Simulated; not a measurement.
# ScAl2: what a guessed cell relaxes into

The task: take a trial cell of ScAl2 to zero force and stress, then test the end with a random kick.

Computed with an electronic-structure code (DFT PBE, scalar-relativistic, plane waves, PAW, unless a step's input says otherwise).

## (1) Starting point

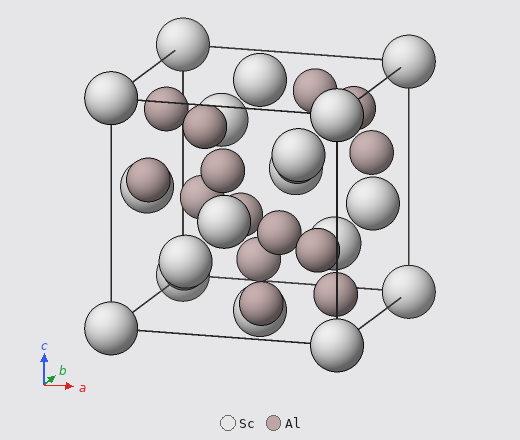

Start, viewed slightly off an axis; scandium white, aluminium light grey. Atoms on the faces are drawn again on the opposite ones. The cell drawn here is the conventional one.

Coordinates:

```
CELL_PARAMETERS angstrom
0.00000 3.77765 3.77765
3.77765 0.00000 3.77765
3.77765 3.77765 0.00000
ATOMIC_POSITIONS crystal
Sc 0.00000 0.00000 0.00000
Sc 0.25000 0.25000 0.25000
Al 0.62500 0.62500 0.62500
Al 0.12500 0.62500 0.62500
Al 0.62500 0.12500 0.62500
Al 0.62500 0.62500 0.12500
```

The start is a polymorph listed in a database, not an invented cell.

## (2) The guess as it stands, on a coarse mesh

Contents of input.yaml:

```yaml
crystal:
  lattice:
    - [0.0, 3.77765274, 3.77765274]
    - [3.77765274, 0.0, 3.77765274]
    - [3.77765274, 3.77765274, 0.0]
  atoms:
    - { symbol: Sc, position: [0.0, 0.0, 0.0] }
    - { symbol: Sc, position: [0.25, 0.25, 0.25] }
    - { symbol: Al, position: [0.625, 0.625, 0.625] }
    - { symbol: Al, position: [0.125, 0.625, 0.625] }
    - { symbol: Al, position: [0.625, 0.125, 0.625] }
    - { symbol: Al, position: [0.625, 0.625, 0.125] }
basis:
  ecutwfc: 420
kpoints:
  mp_grid: { grid: [4, 4, 4] }
hamiltonian:
  xc: pbe
scf:
  occupations: { method: gaussian, width: 0.1 }
  lower_state_search: "off"
output:
  forces: true
  stress: true
  eigenvalues: true
```

The run is started by

```console
$ dft run input.yaml --threads 1 --pin off --max-ram 2560MiB --backend cpu --events-out ev --progress --plain --runs-dir out
```

What it wrote, cut to the lines that bear on the results:

```text
[...]
SCF converged after 6 iterations
Free energy (F): -6424.648804 eV
[...]
E sigma→0 (E₀):  -6424.641904 eV
Entropy (-TS):   -0.013800 eV (-2.300 meV/atom)
Fermi energy:    9.137901 eV
[...]
--- Forces (eV/Å), atoms counted from 1 ---
  atom   1  Sc     0.00000000     0.00000000    -0.00000000
  atom   2  Sc    -0.00000000     0.00000000    -0.00000000
  atom   3  Al     0.00000000    -0.00000000    -0.00000000
  atom   4  Al     0.00000000    -0.00000000     0.00000000
  atom   5  Al     0.00000000    -0.00000000    -0.00000000
  atom   6  Al     0.00000000    -0.00000000     0.00000000
[...]
--- Stress (GPa, compression-positive) ---
        1.227410       0.000000      -0.000000
        0.000000       1.227410       0.000000
       -0.000000      -0.000000       1.227410
  P = ⅓ Tr σ = 1.2274 GPa (12.274 kbar)
--- Band table (eV; the first three rows and the last of 8) ---
  k-point 0: bands = ["-40.3266", "-40.2875", "-19.0043", "-19.0043", "-19.0043", "-18.8973", "-18.8973", "-18.8973", "-0.6377", "5.0589", "6.5208", "6.5208", "6.5208", "6.6136", "6.6136", "6.6136", "7.3467", "7.3467", "9.3998", "11.1499", "11.1499", "11.1499", "11.8139"]
[...]
```

Run time: 0.81 s. Hardware: 1 thread of Intel Xeon 6975P-C (Granite Rapids), shared host; peak memory 0.38 GiB.

The probe gives pressure 1.2 GPa, largest force 0.00 eV/Å, gap on this mesh none (metal). The coarse relaxation is skipped.

## (3) Spin check on a coarse mesh

Changes to input.yaml since step 2:

```diff
@@ -6,4 +6,4 @@
   atoms:
-    - { symbol: Sc, position: [0.0, 0.0, 0.0] }
-    - { symbol: Sc, position: [0.25, 0.25, 0.25] }
+    - { symbol: Sc, position: [0.0, 0.0, 0.0], spin: 1.0 }
+    - { symbol: Sc, position: [0.25, 0.25, 0.25], spin: 1.0 }
     - { symbol: Al, position: [0.625, 0.625, 0.625] }
@@ -25 +25,4 @@
   eigenvalues: true
+  populations: true
+magnetization:
+  spin_polarized: true
```

The run is started by

```console
$ dft run input.yaml --threads 1 --pin off --max-ram 2560MiB --backend cpu --events-out ev --progress --plain --runs-dir out
```

What it wrote, cut to the lines that bear on the results:

```text
[...]
SCF converged after 15 iterations
Magnetization: 0.0000 μB (17.0000 up, 17.0000 down)
Absolute magnetization: 0.0000 μB (∫|ρ↑−ρ↓|, with the PAW one-centre terms)
Spin contamination: 0.0000 ħ² per cell (⟨S²⟩ above its minimum at these occupations)
[...]
        0.000000       0.000000       1.227436
  P = ⅓ Tr σ = 1.2274 GPa (12.274 kbar)
--- Band table (eV; the first three rows and the last of 16) ---
[... band rows left out ...]
[...]
--- Löwdin populations: 6 sites ---
  site symbol       q [e]    m [muB]
     0     Sc     10.3309     0.0000
     1     Sc     10.3309     0.0000
     2     Al      3.2749     0.0000
     3     Al      3.2749     0.0000
     4     Al      3.2749     0.0000
     5     Al      3.2749     0.0000
  spilling = 0.007011 (of n_electrons = 34.000000)
```

It took 2.7 s on 1 thread of Intel Xeon 6975P-C (Granite Rapids), shared host; peak memory 0.41 GiB.

Per atom:

| atom | Löwdin electrons |
| --- | --- |
| Sc1 | 10.33 |
| Sc2 | 10.33 |
| Al3 | 3.27 |
| Al4 | 3.27 |
| Al5 | 3.27 |
| Al6 | 3.27 |

The Löwdin counts miss 0.24 of the 34 electrons, which the atomic orbitals do not span, so they are no charges.

The same cell is solved with trial moments on Sc. The largest site moment that stays is 0.00 μB and the cell's total 0.00 μB. The workflow keeps spin only above 0.25 μB on a site, so the next run goes without spin.

## (4) Relaxation on the finer mesh

Contents of input.yaml:

```yaml
crystal:
  lattice:
    - [0.0, 3.77765274, 3.77765274]
    - [3.77765274, 0.0, 3.77765274]
    - [3.77765274, 3.77765274, 0.0]
  atoms:
    - { symbol: Sc, position: [0.0, 0.0, 0.0] }
    - { symbol: Sc, position: [0.25, 0.25, 0.25] }
    - { symbol: Al, position: [0.625, 0.625, 0.625] }
    - { symbol: Al, position: [0.125, 0.625, 0.625] }
    - { symbol: Al, position: [0.625, 0.125, 0.625] }
    - { symbol: Al, position: [0.625, 0.625, 0.125] }
basis:
  ecutwfc: 420
kpoints:
  mp_grid: { grid: [10, 10, 10] }
hamiltonian:
  xc: pbe
scf:
  occupations: { method: gaussian, width: 0.1 }
output:
  forces: true
  stress: true
  eigenvalues: true
relax:
  adjacent_minimum: "off"
  f_tol: 0.01
  max_steps: 80
  cell: { stress_tol: 0.05 }
```

The run is started by

```console
$ dft run input.yaml --threads 1 --pin off --max-ram 2560MiB --backend cpu --events-out ev --progress --plain --runs-dir out
```

What it wrote:

```text
Warning: RAYON_NUM_THREADS=1 ignored (pool sized by the plan → 1); use --threads N
Engine: dft, x86_64-unknown-linux-gnu
Pseudopotentials: kind: paw
Pseudopotential: Sc, paw, valence charge 11, recommended cutoff 420 eV (normal), Sc.paw
Pseudopotential: Al, paw, valence charge 3, recommended cutoff 420 eV (normal), Al.paw
Functional definition: PBE
  parameter kappa = 0.804
  parameter beta = 0.06672455060314922
  exchange = pbe_x(kappa = kappa, mu = beta*pi^2/3)
  correlation = pbe_c(beta = beta)
Crystal: 6 atoms, lattice volume = 107.819 Å³
Basis set: ecut = 420 eV, 2085 PW (Γ), exchange–correlation on 72×72×72 points (8 copies of the dense FFT grid, shifted against one another)
Bands: 23, of which v1, the nominal top of the filled ones, is band 17 counted from 1 (16 counted from 0)
Symmetry: 48 space group operations
Space group: Fd-3m (ITA 227), of the structure as read, at distance tolerance 4.8e-5 Å
k-points: 47 of 1000
Non-local potential: Sc, projectors of the file, l = 0: 3, l = 1: 2, l = 2: 3, l = 3: 1
Non-local potential: Al, projectors of the file, l = 0: 2, l = 1: 2, l = 2: 1
PAW form: soft (Blöchl's): semilocal exchange-correlation on the pseudo side does not see the compensation charge
PAW one-centre angular grid: Sc, 590 points (default); XC on 64 Gauss nodes
PAW one-centre angular grid: Al, 110 points (default); XC on 64 Gauss nodes
Initial density: superposition of atomic densities (neutral atoms: chi_scale 0, normalization atom), corrected by the library's trained network
Initial wavefunctions: pseudopotential atomic-orbital guess
Functional: x = pbe(κ = 0.804, μ = 0.2195149727645171), c = pbe(β = 0.06672455060314922)
SCF iter   1: F=—  HF=-6424.541236 eV  |F-HF|=—  |Δ(HF+E_count)|=         —  Δρ=1.91e-3  dr2=7.43e-3  ethr=1.77e-3  ⟨swp⟩=6.2  Hψ=5728  notcnv=0
preconditioner: auto → Kerker (q_TF=auto, 2.251 Å⁻¹)  [metal: Δε(μ)=0.004 eV  Ē_g=5.042 eV  σ=0.100 eV  W_gap=0.02  n_scr=14 (ndim 8)  ℏωp=15.2 eV  f_vac=0.000  D(μ)=3.65/eV (n_scr^D=26)]
SCF iter   2: F=—  HF=-6424.540297 eV  |F-HF|=—  |Δ(HF+E_count)|=   9.39e-4  Δρ=9.60e-4  dr2=1.75e-3  ethr=2.18e-5  ⟨swp⟩=1.5  Hψ=1492  notcnv=0
SCF iter   3: F=—  HF=-6424.540062 eV  |F-HF|=—  |Δ(HF+E_count)|=   2.35e-4  Δρ=2.27e-4  dr2=5.05e-5  ethr=5.15e-6  ⟨swp⟩=2.0  Hψ=1326  notcnv=0
SCF iter   4: F=—  HF=-6424.540028 eV  |F-HF|=—  |Δ(HF+E_count)|=   3.43e-5  Δρ=6.42e-5  dr2=6.62e-6  ethr=1.49e-7  ⟨swp⟩=2.9  Hψ=1806  notcnv=0
SCF iter   5: F=—  HF=-6424.540027 eV  |F-HF|=—  |Δ(HF+E_count)|=   8.33e-7  Δρ=1.08e-5  dr2=1.47e-7  ethr=1.95e-8  ⟨swp⟩=2.1  Hψ=1350  notcnv=0
SCF iter   6: F=-6424.540027 eV  HF=-6424.540027 eV  |F-HF|=3.78e-9  |Δ(HF+E_count)|=   6.38e-9  Δρ=2.72e-6  dr2=8.95e-9  ethr=2.94e-10  ⟨swp⟩=7.4  Hψ=4056  notcnv=0
SCF 1 converged in 6 iterations: F = -6424.540027 eV  dr2 = 8.95e-9
relax step   1: F+E_penalty+E_count = -6424.54002733 eV  Δ(F+E_penalty+E_count) = +0.000e0 eV  max|allowed force component| = 1.079e-17 eV/Å  Δτ_max = 0.0000 Å  P = +1.135 GPa  Ω = 107.819 Å³  (6 SCF iters, dr2 threshold 1.00e-7 eV, accepted)
Crystal: 6 atoms, lattice volume = 109.594 Å³
Basis set: ecut = 420 eV, 2109 PW (Γ), exchange–correlation on 72×72×72 points (8 copies of the dense FFT grid, shifted against one another)
Initial density: handed on by an earlier stage of this run
Initial wavefunctions: those handed on with the density
iter 1 solved again at ethr=2.31e-7 eV; its pass at ethr=3.10e-3 eV (dr2=7.85e-5 eV) is discarded
SCF iter   1: F=—  HF=-6424.543986 eV  |F-HF|=—  |Δ(HF+E_count)|=         —  Δρ=2.97e-4  dr2=9.18e-5  ethr=2.31e-7  ⟨swp⟩=2.1  Hψ=7057  notcnv=0
preconditioner: auto → Kerker (q_TF=auto, 2.245 Å⁻¹)  [metal: Δε(μ)=0.055 eV  Ē_g=4.964 eV  σ=0.100 eV  W_gap=0.28  n_scr=14 (ndim 8)  ℏωp=15.0 eV  f_vac=0.000  D(μ)=3.68/eV (n_scr^D=26)]
SCF iter   2: F=—  HF=-6424.543863 eV  |F-HF|=—  |Δ(HF+E_count)|=   1.23e-4  Δρ=2.02e-4  dr2=4.89e-5  ethr=2.31e-7  ⟨swp⟩=1.0  Hψ=1081  notcnv=0
SCF iter   3: F=—  HF=-6424.543815 eV  |F-HF|=—  |Δ(HF+E_count)|=   4.75e-5  Δρ=5.26e-5  dr2=3.12e-6  ethr=1.44e-7  ⟨swp⟩=2.1  Hψ=1501  notcnv=0
iter 4 did not close the SCF: its close was put off for the readings that it lacked (scf_convergence_deferred on its scf_iter line)
SCF iter   4: F=-6424.543814 eV  HF=-6424.543814 eV  |F-HF|=1.02e-7  |Δ(HF+E_count)|=   1.44e-6  Δρ=1.24e-5  dr2=1.56e-7  ethr=9.17e-9  ⟨swp⟩=2.6  Hψ=1800  notcnv=0
iter 5 did not close the SCF: its close was put off for the readings that it lacked (scf_convergence_deferred on its scf_iter line)
SCF iter   5: F=-6424.543814 eV  HF=-6424.543814 eV  |F-HF|=4.96e-9  |Δ(HF+E_count)|=   8.09e-8  Δρ=1.69e-6  dr2=6.42e-9  ethr=4.58e-10  ⟨swp⟩=2.8  Hψ=1741  notcnv=0
SCF iter   6: F=-6424.543814 eV  HF=-6424.543814 eV  |F-HF|=2.00e-11  |Δ(HF+E_count)|=   1.25e-9  Δρ=2.62e-7  dr2=8.89e-11  ethr=1.89e-11  ⟨swp⟩=1.0  Hψ=2689  notcnv=0
SCF 2 converged in 6 iterations: F = -6424.543814 eV  dr2 = 8.89e-11
relax step   2: F+E_penalty+E_count = -6424.54381368 eV  Δ(F+E_penalty+E_count) = -3.786e-3 eV  max|allowed force component| = 2.525e-17 eV/Å  Δτ_max = 0.0000 Å  P = -0.332 GPa  Ω = 109.594 Å³  energy of the carried Pulay correction = -5.499e-4 eV  (6 SCF iters, dr2 threshold 6.00e-7 eV, accepted)
Crystal: 6 atoms, lattice volume = 109.187 Å³
iter 1 solved again at ethr=1.08e-8 eV; its pass at ethr=3.10e-3 eV (dr2=3.66e-6 eV) is discarded
SCF iter   1: F=—  HF=-6424.544392 eV  |F-HF|=—  |Δ(HF+E_count)|=         —  Δρ=6.70e-5  dr2=4.72e-6  ethr=1.08e-8  ⟨swp⟩=2.4  Hψ=6354  notcnv=0
preconditioner: auto → Kerker (q_TF=auto, 2.246 Å⁻¹)  [metal: Δε(μ)=0.055 eV  Ē_g=4.976 eV  σ=0.100 eV  W_gap=0.28  n_scr=14 (ndim 8)  ℏωp=15.1 eV  f_vac=0.000  D(μ)=3.68/eV (n_scr^D=26)]
SCF iter   2: F=—  HF=-6424.544372 eV  |F-HF|=—  |Δ(HF+E_count)|=   2.00e-5  Δρ=4.52e-5  dr2=2.39e-6  ethr=1.08e-8  ⟨swp⟩=1.3  Hψ=1179  notcnv=0
iter 3 did not close the SCF: its close was put off for the readings that it lacked (scf_convergence_deferred on its scf_iter line)
SCF iter   3: F=-6424.544369 eV  HF=-6424.544369 eV  |F-HF|=8.88e-8  |Δ(HF+E_count)|=   2.41e-6  Δρ=1.10e-5  dr2=1.47e-7  ethr=7.04e-9  ⟨swp⟩=2.0  Hψ=1493  notcnv=0
iter 4 did not close the SCF: its close was put off for the readings that it lacked (scf_convergence_deferred on its scf_iter line)
SCF iter   4: F=-6424.544369 eV  HF=-6424.544369 eV  |F-HF|=1.95e-9  |Δ(HF+E_count)|=   7.01e-8  Δρ=1.86e-6  dr2=3.09e-9  ethr=4.32e-10  ⟨swp⟩=2.8  Hψ=1544  notcnv=0
iter 5 did not close the SCF: its close was put off for the readings that it lacked (scf_convergence_deferred on its scf_iter line)
SCF iter   5: F=-6424.544369 eV  HF=-6424.544369 eV  |F-HF|=2.75e-10  |Δ(HF+E_count)|=   1.66e-9  Δρ=3.77e-7  dr2=3.41e-10  ethr=9.10e-12  ⟨swp⟩=2.5  Hψ=1890  notcnv=0
SCF iter   6: F=-6424.544369 eV  HF=-6424.544369 eV  |F-HF|=4.55e-12  |Δ(HF+E_count)|=  6.00e-11  Δρ=7.93e-8  dr2=7.28e-12  ethr=1.00e-12  ⟨swp⟩=1.0  Hψ=2704  notcnv=0
SCF 3 converged in 6 iterations: F = -6424.544369 eV  dr2 = 7.28e-12
relax step   3: F+E_penalty+E_count = -6424.54436941 eV  Δ(F+E_penalty+E_count) = -5.557e-4 eV  max|allowed force component| = 2.718e-17 eV/Å  Δτ_max = 0.0000 Å  P = -0.006 GPa  Ω = 109.187 Å³  energy of the carried Pulay correction = -4.247e-4 eV  (6 SCF iters, dr2 threshold 2.75e-7 eV, accepted)
Initial wavefunctions: pseudopotential atomic-orbital guess (no wavefunctions were taken with the density)
iter 1 solved again at ethr=1.67e-7 eV; its pass at ethr=3.10e-3 eV (dr2=5.66e-5 eV) is discarded
SCF iter   1: F=—  HF=-6424.544841 eV  |F-HF|=—  |Δ(HF+E_count)|=         —  Δρ=1.63e-5  dr2=3.22e-8  ethr=1.67e-7  ⟨swp⟩=2.9  Hψ=8219  notcnv=0
eigensolver tolerance schedule: the retry pair's looser diagonalisation over-reported the residual by 1758.06 of it (diagonalisation noise at 0.10 of the residual, at the tolerance the schedule requests for it); recorded, not acted on — ethr = c·dr2/N_el stays at c = 1.0e-1
preconditioner: auto → Kerker (q_TF=auto, 2.246 Å⁻¹)  [metal: Δε(μ)=0.055 eV  Ē_g=4.976 eV  σ=0.100 eV  W_gap=0.29  n_scr=14 (ndim 8)  ℏωp=15.1 eV  f_vac=0.000  D(μ)=3.68/eV (n_scr^D=26)]
SCF iter   2: F=—  HF=-6424.544828 eV  |F-HF|=—  |Δ(HF+E_count)|=   1.30e-5  Δρ=8.51e-6  dr2=9.19e-9  ethr=9.47e-11  ⟨swp⟩=2.7  Hψ=1960  notcnv=0
SCF iter   3: F=—  HF=-6424.544828 eV  |F-HF|=—  |Δ(HF+E_count)|=   5.05e-8  Δρ=1.03e-6  dr2=1.81e-9  ethr=2.70e-11  ⟨swp⟩=3.0  Hψ=1966  notcnv=0
SCF iter   4: F=—  HF=-6424.544828 eV  |F-HF|=—  |Δ(HF+E_count)|=  7.09e-11  Δρ=3.95e-7  dr2=3.16e-10  ethr=5.33e-12  ⟨swp⟩=2.0  Hψ=1203  notcnv=0
iter 5 did not close the SCF: its close was put off for the readings that it lacked (scf_convergence_deferred on its scf_iter line)
SCF iter   5: F=-6424.544828 eV  HF=-6424.544828 eV  |F-HF|=1.91e-11  |Δ(HF+E_count)|=  1.09e-11  Δρ=1.01e-7  dr2=2.50e-11  ethr=1.00e-12  ⟨swp⟩=2.0  Hψ=1244  notcnv=0
SCF iter   6: F=-6424.544828 eV  HF=-6424.544828 eV  |F-HF|=9.09e-13  |Δ(HF+E_count)|=  9.09e-13  Δρ=2.53e-8  dr2=1.55e-12  ethr=1.00e-12  ⟨swp⟩=2.2  Hψ=2854  notcnv=0
SCF 4 converged in 6 iterations: F = -6424.544828 eV  dr2 = 1.55e-12
relax step   4: F+E_penalty+E_count = -6424.54482823 eV  Δ(F+E_penalty+E_count) = -4.588e-4 eV  max|allowed force component| = 5.281e-17 eV/Å  Δτ_max = 0.0000 Å  P = -0.001 GPa  Ω = 109.187 Å³  stress off target by 6.64e-4 GPa  SCF on the basis re-selected at this cell (its energy is not comparable with the rows above)  (6 SCF iters)
basis re-selected at this cell: Δ(F+E_penalty+E_count) = -4.588e-4 eV, ΔP = +0.006 GPa vs the last step (what re-selecting the basis moved, of the pressure what is left beyond the Pulay correction that the steps carried, after the strain that the cell walked since its last selection, with what the two solves' SCF thresholds leave and, on support functions, any second-order correction that the steps lacked; it is no measure of the basis error at this ecutwfc). This SCF's stress stands 6.64e-4 GPa from its target on what of the cell is left free (relax.cell.stress_tol is 5.00e-2 GPa) and its largest allowed force component is 5.28e-17 eV/Å (relax.f_tol is 1.00e-2 eV/Å): within both
SCF converged after 6 iterations
Free energy (F): -6424.544828 eV
Harris-Foulkes:  -6424.544828 eV  (|F-HF|=9.09e-13)
Internal energy: -6424.526440 eV  (E = F + TS)
E sigma→0 (E₀):  -6424.535634 eV
Entropy (-TS):   -0.018388 eV (-3.065 meV/atom)
Fermi energy:    8.912539 eV
--- Per-component energies (eV) ---
  E_band       = -292.230274
  E_kinetic    = 615.712449
  E_local      = -1960.316036  (includes V_loc(G=0)·N_el)
  E_nonlocal   = 207.195662
  E_hartree    = 734.485182
  E_xc         = -369.164314
  E_vxc        = -376.208551  (∫ρ·V_xc dr)
  E_paw        = -3781.239503  (= ΣΔE_a)
  E_vpaw       = -247.584137  (= ΣTr[D̂ρ^β])
  E_aug_tail   = 0.000013  (compensation charges beyond the density's cutoff)
  E_ewald      = -1871.199893
  E_smearing   = -0.018388  (= −TS)
  E_closure    = -0.000000  (closes the sum)
  Σ components = -6424.544828   (vs F -6424.544828, Δ=0.00e0)
--- Forces (eV/Å), atoms counted from 1 ---
  atom   1  Sc     0.00000000     0.00000000     0.00000000
  atom   2  Sc    -0.00000000    -0.00000000    -0.00000000
  atom   3  Al     0.00000000    -0.00000000     0.00000000
  atom   4  Al     0.00000000    -0.00000000     0.00000000
  atom   5  Al     0.00000000    -0.00000000     0.00000000
  atom   6  Al     0.00000000     0.00000000     0.00000000
  max |Σ_I F_I| component: 4.63e-18 eV/Å
--- Stress (GPa, compression-positive) ---
       -0.000664      -0.000000      -0.000000
       -0.000000      -0.000664      -0.000000
       -0.000000      -0.000000      -0.000664
  P = ⅓ Tr σ = -0.0007 GPa (-0.007 kbar)
--- Band table (eV; the first three rows and the last of 47) ---
  k-point 0: bands = ["-40.4919", "-40.4549", "-19.1660", "-19.1660", "-19.1660", "-19.0633", "-19.0633", "-19.0633", "-0.7124", "4.9512", "6.4067", "6.4067", "6.4067", "6.4793", "6.4793", "6.4793", "7.2336", "7.2336", "9.2465", "10.9831", "10.9831", "10.9831", "11.6436"]
  k-point 1: bands = ["-40.4913", "-40.4556", "-19.1672", "-19.1672", "-19.1659", "-19.0637", "-19.0621", "-19.0621", "-0.6398", "4.5933", "5.9016", "6.0905", "6.0905", "6.6920", "6.6920", "7.2149", "7.4206", "7.4206", "9.5407", "10.7931", "10.9958", "10.9958", "11.6115"]
  k-point 2: bands = ["-40.4893", "-40.4575", "-19.1703", "-19.1703", "-19.1658", "-19.0647", "-19.0590", "-19.0590", "-0.4269", "3.8180", "5.5840", "5.7597", "5.7597", "6.8297", "6.8297", "7.8403", "7.8403", "8.0453", "10.0389", "10.4840", "11.0425", "11.0425", "11.4581"]
  k-point 46: bands = ["-40.4734", "-40.4734", "-19.1905", "-19.1905", "-19.1158", "-19.1158", "-19.0404", "-19.0404", "1.4516", "1.4516", "4.0125", "4.0125", "6.9076", "6.9076", "7.8478", "7.8478", "9.3573", "9.3573", "9.9205", "9.9205", "10.7569", "10.7569", "12.0069"]
--- Relaxed structure (3 steps of the walk, 3 accepted, 1 SCFs on fresh bases) ---
  F+E_penalty+E_count = -6424.54482823 eV   max|allowed force component| = 5.281e-17 eV/Å   (the final SCF, on the basis selected at the relaxed cell)
  cell:  # Å, volume = 109.1871 Å³
    - [-2.460109309632402e-34, 3.7935619095541653, 3.7935619095541653]
    - [3.7935619095541653, 3.6941447238493025e-34, 3.7935619095541653]
    - [3.7935619095541653, 3.7935619095541653, 8.757670681539289e-36]
  atoms:
    - { symbol: Sc, position: [-1.4751144524782548e-34, 1.4875059560073518e-34, 2.7219818354875204e-35] }
    - { symbol: Sc, position: [0.24999999999999997, 0.24999999999999997, 0.24999999999999997] }
    - { symbol: Al, position: [0.6249999999999999, 0.6249999999999999, 0.6249999999999999] }
    - { symbol: Al, position: [0.125, 0.6249999999999999, 0.6249999999999998] }
    - { symbol: Al, position: [0.6249999999999999, 0.125, 0.6249999999999998] }
    - { symbol: Al, position: [0.6249999999999999, 0.6249999999999999, 0.125] }
```

Run time: 14 s. Hardware: 1 thread of Intel Xeon 6975P-C (Granite Rapids), shared host; peak memory 0.48 GiB.

The steps of the relaxation:

| step | E - E(step 1) (eV/cell) | largest force component (eV/Å) | pressure (GPa) | volume (Å³) |
| --- | --- | --- | --- | --- |
| 1 | 0.0000 | 0.0000 | 1.13 | 107.82 |
| 2 | -0.0038 | 0.0000 | -0.33 | 109.59 |
| 3 | -0.0043 | 0.0000 | -0.01 | 109.19 |
| 4 | -0.0048 | 0.0000 | 0.00 | 109.19 |

Step 1 is the start. Step 4 repeats the geometry before it on a plane-wave basis chosen anew for that cell, so its energy need not be comparable with the rows above.

Lengths and angles in the start's conventional setting:

|  | before | after | change |
| --- | --- | --- | --- |
| a (Å) | 7.555 | 7.587 | +0.4 % |
| b (Å) | 7.555 | 7.587 | +0.4 % |
| c (Å) | 7.555 | 7.587 | +0.4 % |
| volume (Å³/atom) | 17.97 | 18.20 | +1.3 % |
| shortest distance (Å) | 2.671 | 2.682 | +0.4 % |
| space group (0.01 Å) | Fd-3m | Fd-3m | same |

The run keeps the 48 symmetry operations of the start, so it could not have lowered the symmetry.

(Continued in part 2 of 3.)
